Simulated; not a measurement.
# Single-point calculation of H₂SeBr (charge −1)

H₂SeBr, charge −1, SMILES [Br-].[SeH2], computed with RHF-CCSD(T), frozen core/def2-TZVPPD.

The geometry: rigid move from PBE0-D4/def2-TZVP.

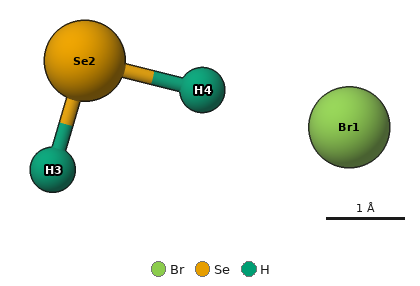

**Figure 1.** The input geometry (ball-and-stick view, seen on its broad side; atoms are numbered from 1 in the order of the input).

## Input file
```yaml
crystal:
  periodic: [false, false, false]
  atoms:
    - {symbol: Br, position_ang: [-0.635304, -1.339889, -1.855778]}
    - {symbol: Se, position_ang: [0.434475, 1.044541, 0.518765]}
    - {symbol: H, position_ang: [0.157534, 0.131727, 1.633196]}
    - {symbol: H, position_ang: [-0.039574, -0.011251, -0.538251]}
basis:
  gaussian: {orbitals: "def2-TZVPPD.json"}
total_charge: -1
correlation: {method: ccsd_t}
```

Hardware: 2 CPU threads, shared host.

Command:
```bash
dft run in.yaml --threads 2 --pin off --events-out ev --progress --plain --max-ram 5222MiB
```

## Log
```
Functional definition: HF
  name "HF"
  cite "Fock, Z. Phys. 61, 126 (1930) doi:10.1007/BF01340294"
  parent pbe
  exchange = exact_x
  correlation = 0
903 factors; integrals over basis functions are off by at most 9.6e-4 eV
mean field evaluation 1: about -135334.8869 eV, gradient 1.4e1 eV
mean field evaluation 2: about -135334.9286 eV, gradient 1.4e1 eV
mean field evaluation 4: about -135335.6554 eV, gradient 1.5e0 eV
mean field evaluation 8: about -135335.6727 eV, gradient 1.6e-1 eV
mean field evaluation 16: about -135335.5105 eV, gradient 6.0e0 eV
mean field -135335.67296876 eV, -4973.4942477881 hartree, gradient 3.3e-6 eV, S^2 0.000000; 0 other end points of the search recorded, 0 dependent functions left out
18 core orbitals not correlated: weight in the atoms' cores, before any rotation towards them, 1.000 or more for the frozen orbitals, at most 0.000 for the correlated occupied ones
reference -135335.67296876 eV, -4973.4942477881 hartree; 18, 18 occupied and 112, 112 virtual orbitals, 903 factors
second order -16.05681036 eV of doubles, -0.00000000 eV of singles
cycle   1  -16.04315002 eV  change    1.4e-2 eV  update   7.4e-2
cycle   2  -16.42347658 eV  change   -3.8e-1 eV  update   2.0e-2
cycle   3  -16.45513617 eV  change   -3.2e-2 eV  update   9.4e-3
cycle   4  -16.44469332 eV  change    1.0e-2 eV  update   2.5e-3
cycle   5  -16.44465170 eV  change    4.2e-5 eV  update   1.2e-3
cycle   6  -16.44481457 eV  change   -1.6e-4 eV  update   3.7e-4
cycle   7  -16.44457057 eV  change    2.4e-4 eV  update   1.5e-4
cycle   8  -16.44453482 eV  change    3.6e-5 eV  update   5.6e-5
cycle   9  -16.44456586 eV  change   -3.1e-5 eV  update   2.1e-5
```

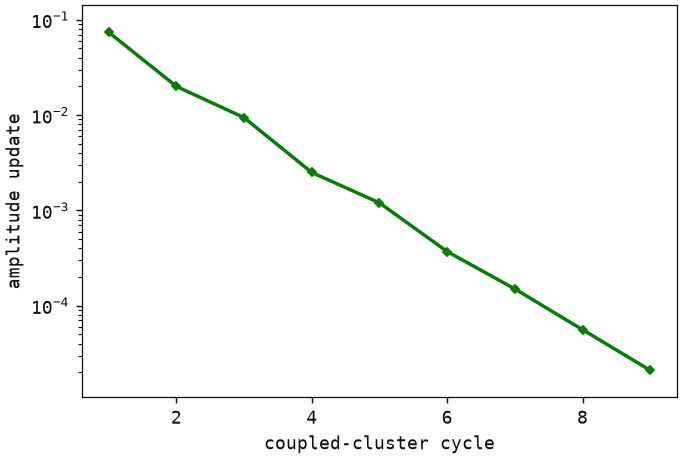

**Figure 2.** Convergence of the coupled-cluster equations: amplitude update against the coupled-cluster cycle. The residual falls at every step.

```
perturbative correction -0.58605357 eV, -0.0215370713 hartree
Total energy: -135352.70358819 eV, -4974.1201115083 hartree
```

## Summary

- outcome: converged
- total energy: −135352.7036 eV
- mean-field energy: −135335.6730 eV
- CCSD correlation: −16.4446 eV
- (T) correction: −0.5861 eV
- T1 diagnostic: 0.007
- SCF solution under orbital rotations: stable
- wall time: 14 s (CPU time 27 s)
- peak memory: 0.7 GiB
